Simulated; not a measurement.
# Single-point calculation of TiAl26N27 (part 1 of 2)

The run: single-point calculation of TiAl26N27 (defect cell, 54 atoms in the cell). Method and program: DFT PBE, scalar-relativistic, plane waves, PAW, spin-polarised.

The structure derives from a Materials Project entry.

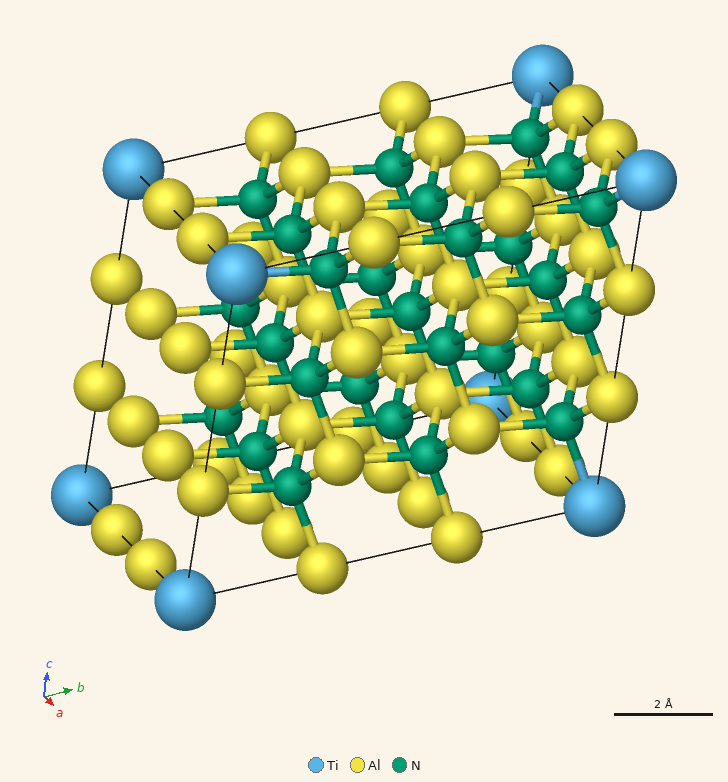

The structure as given in the input (ball-and-stick view of the cell of the calculation, seen slightly off an axis).

### The input
```yaml
crystal:
  lattice:
    - [0.0, 6.551981, 6.551981]
    - [6.551981, 0.0, 6.551981]
    - [6.551981, 6.551981, 0.0]
  atoms:
    - { symbol: Ti, position: [0.000148736, 0.0001997087, -0.0002143117], spin: 0.15 }
    - { symbol: Al, position: [0.0009346939, 0.0009136877, 0.334824661] }
    - { symbol: Al, position: [0.0009507373, 0.0010433039, 0.6633260929] }
    - { symbol: Al, position: [0.0009157762, 0.3350448627, 0.0006745321] }
    - { symbol: Al, position: [1.69528e-05, 0.3335209589, 0.3332078596] }
    - { symbol: Al, position: [0.0009378168, 0.3350479057, 0.6633225406] }
    - { symbol: Al, position: [0.0008003603, 0.6636356617, 0.0007222233] }
    - { symbol: Al, position: [0.0007655063, 0.663654127, 0.3348450051] }
    - { symbol: Al, position: [0.0004862109, 0.6667538515, 0.6663800145] }
    - { symbol: Al, position: [0.3351109167, 0.0009085732, 0.0005964457] }
    - { symbol: Al, position: [0.3334788778, 2.8977e-05, 0.3332708155] }
    - { symbol: Al, position: [0.3351417138, 0.0009578147, 0.6633245202] }
    - { symbol: Al, position: [0.3333768324, 0.333516407, -0.0001187101] }
    - { symbol: Al, position: [0.3334366166, 0.3334792318, 0.3332140216] }
    - { symbol: Al, position: [0.3337347934, 0.3338317102, 0.6662165648] }
    - { symbol: Al, position: [0.3350581969, 0.6635554998, 0.0007045384] }
    - { symbol: Al, position: [0.3336954365, 0.6665326174, 0.3335161151] }
    - { symbol: Al, position: [0.3337380266, 0.6665529161, 0.6662505063] }
    - { symbol: Al, position: [0.6636043091, 0.0008417842, 0.0006950011] }
    - { symbol: Al, position: [0.6637237621, 0.00073956, 0.3348296029] }
    - { symbol: Al, position: [0.6667380496, 0.0004096706, 0.6663840151] }
    - { symbol: Al, position: [0.6634421138, 0.3350132535, 0.0007181153] }
    - { symbol: Al, position: [0.6664719747, 0.3337050524, 0.3335368153] }
    - { symbol: Al, position: [0.6664760383, 0.3337722041, 0.6661822328] }
    - { symbol: Al, position: [0.6666557877, 0.6666561866, 0.0002948688] }
    - { symbol: Al, position: [0.6664306033, 0.6664664108, 0.333514244] }
    - { symbol: Al, position: [0.6667001872, 0.6666550683, 0.666414551] }
    - { symbol: "N", position: [0.250102433, 0.2501317625, 0.2498991402] }
    - { symbol: "N", position: [0.2501927316, 0.2502063686, 0.5831726344] }
    - { symbol: "N", position: [0.2501631153, 0.2502048823, 0.916454442] }
    - { symbol: "N", position: [0.250085496, 0.5834247853, 0.2500013451] }
    - { symbol: "N", position: [0.2499989559, 0.5835543488, 0.5832580614] }
    - { symbol: "N", position: [0.2501245027, 0.5834623802, 0.9164572389] }
    - { symbol: "N", position: [0.2502068508, 0.9167389287, 0.2498970933] }
    - { symbol: "N", position: [0.2501863496, 0.9167604012, 0.5832044057] }
    - { symbol: "N", position: [0.2564358231, 0.9146424837, 0.9144676976] }
    - { symbol: "N", position: [0.5834021893, 0.2500651642, 0.2499861291] }
    - { symbol: "N", position: [0.5834751682, 0.2499653467, 0.5832566626] }
    - { symbol: "N", position: [0.5833583191, 0.250163777, 0.9164328689] }
    - { symbol: "N", position: [0.5834405609, 0.5834396573, 0.249790563] }
    - { symbol: "N", position: [0.5834868987, 0.5835014403, 0.5832663243] }
    - { symbol: "N", position: [0.5836253928, 0.5836305185, 0.9163615532] }
    - { symbol: "N", position: [0.5834124032, 0.9166728001, 0.2499139811] }
    - { symbol: "N", position: [0.5837125573, 0.91653433, 0.583415595] }
    - { symbol: "N", position: [0.5836758227, 0.9165590697, 0.9162672004] }
    - { symbol: "N", position: [0.9166875814, 0.2502089965, 0.2499149241] }
    - { symbol: "N", position: [0.9166742759, 0.2503079895, 0.5831175138] }
    - { symbol: "N", position: [0.9145239888, 0.25644455, 0.9145209839] }
    - { symbol: "N", position: [0.916638084, 0.5834039097, 0.2499451407] }
    - { symbol: "N", position: [0.9165998798, 0.5836356091, 0.5834566116] }
    - { symbol: "N", position: [0.9166095633, 0.5836604019, 0.9163099237] }
    - { symbol: "N", position: [0.9146966216, 0.9146047592, 0.2562561425] }
    - { symbol: "N", position: [0.9166527224, 0.9166661278, 0.5833637105] }
    - { symbol: "N", position: [0.9146709407, 0.9147383157, 0.9143701709] }
magnetization:
  spin_polarized: true
basis:
  ecutwfc: 420
  fft_grid_basis: typed
kpoints:
  mp_grid: { grid: [2, 2, 2] }
hamiltonian:
  xc: pbe
  pseudopotentials: { kind: paw }
scf:
  occupations: { method: gaussian, width: 0.05 }
  n_extra_bands: 20
output:
  forces: true
  stress: false
  eigenvalues: true
  bader: false
  write_density: false
  volumetric_format: npy
  populations: true
  band_densities:
    - { e_range: [-0.25, 0.25] }
    - { e_range: [-1.2, 0.0] }
    - { e_range: [0.0, 1.2] }
  dos:
    e_range: [-30, 8]
    de: 0.02
    method: { smearing: { sigma: 0.03, scheme: gaussian } }
    projected: { site_lists: { Al: [Al], "N": ["N"], Ti: [Ti] } }
checkpoint:
  read: start.run
  write: ck
  compress: false
  write_wavefunctions: false
  write_every: 100000
```

Launched with:
```bash
dft run input.yaml --threads 4 --pin off --max-ram 10240MiB --backend cpu --events-out ev --progress --plain --runs-dir out
```

### The program's output
```
Warning: the band count 133 (scf.n_extra_bands) hosts the net moment |M| = 0.1500 μB (N_el = 225) but caps the reachable moment at 2·n_bands − N_el = 41.0000 μB, below the 167 bands that the automatic rule leaves for it — a moment growing past the seed, or the majority channel's smearing tail, pins there with fewer empty majority states than that count leaves; raise or omit scf.n_extra_bands unless the cap is intended
Warning: checkpoint.read: spin seed differs: saved e9cf8b86aeb4…, current 0b662fff1eb2…; the loaded state replaces the seed-built initial guess (but the starting_ns of a DFT+U solve that opens without the state's occupation matrices), so the run may converge into the producing seed's basin, or, where the symmetry group that follows from this deck's starting moments and starting_ns does not hold the saved magnetisation, lose that magnetisation at its first build. Where atoms have moved since the state was saved, this difference can also decide whether moments are moved with them. A self-consistent run of this deck without the state starts from its starting moments and, under a DFT+U term, its starting_ns
scf.n_extra_bands = 20 over 113 filled bands (N_el = 225.0): the run solves 133 bands
Engine: dft, x86_64-unknown-linux-gnu
Pseudopotentials: kind: paw
Pseudopotential: Ti, paw, valence charge 12, recommended cutoff 420 eV (normal), Ti.paw
Pseudopotential: Al, paw, valence charge 3, recommended cutoff 420 eV (normal), Al.paw
Pseudopotential: N, paw, valence charge 5, recommended cutoff 420 eV (normal), N.paw
Functional definition: PBE
  parameter kappa = 0.804
  parameter beta = 0.06672455060314922
  exchange = pbe_x(kappa = kappa, mu = beta*pi^2/3)
  correlation = pbe_c(beta = beta)
Crystal: 54 atoms, lattice volume = 562.533 Å³
Basis set: ecut = 420 eV, 10969 PW (Γ), exchange–correlation on 128×128×128 points (8 copies of the dense FFT grid, shifted against one another)
Bands: 133, of which v1, the nominal top of the filled ones, is band 113 counted from 1 (112 counted from 0)
Symmetry: 1 space group operations
Space group: P1 (ITA 1), of the structure as read, at distance tolerance 8.3e-5 Å
Magnetic group: BNS 1.1 (UNI 1), of the structure as read, at distance tolerance 8.3e-5 Å
k-points: 8
Non-local potential: Ti, projectors of the file, l = 0: 3, l = 1: 2, l = 2: 3, l = 3: 1
Non-local potential: Al, projectors of the file, l = 0: 2, l = 1: 2, l = 2: 1
Non-local potential: N, projectors of the file, l = 0: 2, l = 1: 2, l = 2: 1
PAW form: soft (Blöchl's): semilocal exchange-correlation on the pseudo side does not see the compensation charge
PAW one-centre angular grid: Ti, 590 points (default); XC on 64 Gauss nodes
PAW one-centre angular grid: Al, 110 points (default); XC on 64 Gauss nodes
PAW one-centre angular grid: N, 110 points (default); XC on 64 Gauss nodes
Initial density: read from a saved state, or passed on in memory by an earlier SCF of this step, an earlier step, the calling program or the single point that the run made first
Stability of the state it starts from, as read at its close in the collinear treatment: not read negative (Ritz values of 1 − χ₀K, real part plus size of imaginary part, from 0.98 to 1.0, by its mixing steps under no symmetry); its run was given moments
Starting moments: Σ|m| = 0.15 μB on 1 of 54 sites; this step starts from the density that it was given
Initial wavefunctions: pseudopotential atomic-orbital guess
Functional: x = pbe(κ = 0.804, μ = 0.2195149727645171), c = pbe(β = 0.06672455060314922)
iter 1 solved again at ethr=1.34e-7 eV; its pass at ethr=3.10e-3 eV (dr2=3.01e-4 eV) is discarded
SCF iter   1: F=—  HF=-26914.199739 eV  |F-HF|=—  |Δ(HF+E_count)|=         —  Δρ=9.78e-7 (↑9.78e-7 ↓9.76e-7)  dr2=1.94e-8  dr2_m=1.23e-11  M=0.250 μB ∫|m|=0.296 μB  β_m=0.30  ethr=1.34e-7  ⟨swp⟩=3.1  Hψ=14265  notcnv=0
eigensolver tolerance schedule: the retry pair's looser diagonalisation over-reported the residual by 15519.52 of it (diagonalisation noise at 2.03 of the residual, at the tolerance the schedule requests for it); recorded, not acted on — ethr = c·dr2/N_el stays at c = 1.0e-1
preconditioner: auto → Resta (q_TF=auto, 2.342 Å⁻¹)  ε∞=5.8  [insulator: Δε(μ)=0.128 eV  Ē_g=10.531 eV  σ=0.050 eV  W_gap=0.92  n_scr=112 (ndim 8)  ℏωp=23.1 eV  f_vac=0.000  D(μ)=1.97/eV (n_scr^D=0)  ε∞_Penn≈5.8]
spin=Collinear: Resta preconditioning applied to the charge; magnetization (m = ρ↑ − ρ↓) channel mixes plain (no charge-response kernel on spin).
SCF iter   2: F=—  HF=-26914.200151 eV  |F-HF|=—  |Δ(HF+E_count)|=   4.12e-4  Δρ=4.85e-7 (↑4.85e-7 ↓4.84e-7)  dr2=4.48e-9  dr2_m=8.22e-13  M=0.250 μB ∫|m|=0.296 μB  β_m=0.25  ethr=8.63e-12  ⟨swp⟩=8.0  Hψ=8079  notcnv=0
SCF iter   3: F=-26914.200151 eV  HF=-26914.200151 eV  |F-HF|=1.27e-9  |Δ(HF+E_count)|=  7.49e-10  Δρ=3.03e-7 (↑3.03e-7 ↓3.01e-7)  dr2=1.74e-9  dr2_m=6.64e-13  M=0.250 μB ∫|m|=0.296 μB  ethr=1.99e-12  ⟨swp⟩=1.0  Hψ=4415  notcnv=0
SCF 1 converged in 3 iterations: F = -26914.200151 eV  dr2 = 1.74e-9
  greatest PAW one-centre occupation: 0.999 electrons in one spin orbital (limit 2), on the Ti atom at site 0 (counted from 0), in its partial waves of l = 0
NSCF: frozen V_eff on 4 k-points
SCF converged after 3 iterations
Magnetization: 0.2500 μB (112.6250 up, 112.3750 down)
Absolute magnetization: 0.2968 μB (∫|ρ↑−ρ↓|, with the PAW one-centre terms)
Spin contamination: 0.0007 ħ² per cell (⟨S²⟩ above its minimum at these occupations)
Per-site moments (μB) at R_I (Å): [(0.14982760206183554, 0.7996892454204086), (0.0003858430507337995, 0.7756975309305382), (0.0003853068776205488, 0.7760082423693597), (0.00037841860020060053, 0.7759399024339627), (-1.521073414446497e-5, 0.7798347879140083), (0.00037892563612440994, 0.7758559436843784), (0.0003805040203458791, 0.7758222169219514), (0.0003829251682377708, 0.7759247187557983), (0.00012685246508447335, 0.7786794153519048), (0.0003793931710649421, 0.7757836271069226), (-1.5236834914971403e-5, 0.7799926275715373), (0.0003799462233948746, 0.7758013664037728), (-1.5214687745351016e-5, 0.7800315006590772), (-1.5212302115850641e-5, 0.7800301831332825), (7.845720166487231e-6, 0.7793361678419299), (0.000380155088411489, 0.7757891907421014), (8.047822776590109e-6, 0.7793961264018471), (7.899402862387276e-6, 0.7793593938714323), (0.00038175806479999463, 0.7760141578421648), (0.0003827187839837298, 0.7758446401289852), (0.00012735635468943287, 0.7788134235305741), (0.0003799019581974797, 0.7759507287955093), (8.04843435082773e-6, 0.7793274793373237), (7.780091284323194e-6, 0.7793574103965991), (0.0001258361442045902, 0.778626258385036), (8.657281645214389e-6, 0.7793917055726381), (0.0001263341422385377, 0.7786868948589984), (-1.983400337567168e-5, 0.7801892105350704), (0.00021981365796726977, 0.7779169186660284), (0.0002205574007803946, 0.777911054228535), (0.00021947300016330023, 0.7780689599059181), (1.9955683475281557e-5, 0.7786794153519048), (0.0002203679755334282, 0.7779990861560011), (0.0002179012513124077, 0.777989980928696), (0.00021662577296215337, 0.7778768050573169), (-0.00323158678091806, 0.783714928499637), (0.00021880539524121316, 0.7779821730259714), (1.96019799541129e-5, 0.7788134235305741), (0.00022060138180729182, 0.7778248505051581), (2.182996754834924e-5, 0.778626258385036), (2.1001524847286062e-5, 0.7786868948589984), (-0.00040173540597264533, 0.7757891907421014), (0.00021848633663983943, 0.7778221974318538), (-0.00040500551454273606, 0.7758013664037728), (-0.00040531040073335577, 0.7757836271069226), (0.0002175770949898401, 0.7778896922967975), (0.00021803243357194847, 0.7777881890168746), (-0.0032340879483448016, 0.7837600063509237), (0.00021863164801545177, 0.7778328593483984), (-0.00040548430171570153, 0.7758559436843784), (-0.0004047797296930104, 0.7758222169219514), (-0.0032018904358934986, 0.7833460510833463), (-0.0004019205333485909, 0.7756975309305382), (-0.0032123475355466708, 0.783649048720068)]
Free energy (F): -26914.200151 eV
Harris-Foulkes:  -26914.200151 eV  (|F-HF|=1.27e-9)
Internal energy: -26914.197687 eV  (E = F + TS)
E sigma→0 (E₀):  -26914.198919 eV
Entropy (-TS):   -0.002463 eV (-0.046 meV/atom)
Fermi energy:    10.730932 eV
--- Per-component energies (eV) ---
  E_band       = 225.448573
  E_kinetic    = 4558.748308
  E_local      = -7438.435376  (includes V_loc(G=0)·N_el)
  E_nonlocal   = 1495.883334
  E_hartree    = 2706.914015
  E_xc         = -2808.247346
  E_vxc        = -3009.221357  (∫ρ·V_xc dr)
  E_paw        = -16649.925326  (= ΣΔE_a)
  E_vpaw       = -795.353645  (= ΣTr[D̂ρ^β])
  E_aug_tail   = 0.002722  (compensation charges beyond the density's cutoff)
  E_ewald      = -8779.138017
  E_smearing   = -0.002463  (= −TS)
  E_closure    = 0.000000  (closes the sum)
  Σ components = -26914.200151   (vs F -26914.200151, Δ=0.00e0)
```

Time and hardware: the run behind this (54 atoms in its input, 3 SCF iterations) took 44 s on 4 threads of Intel Xeon Platinum 8259CL (Skylake/Cascade Lake), with a peak memory of 2.6 GiB. The machine was shared, so the time is rough. The program was a development build.
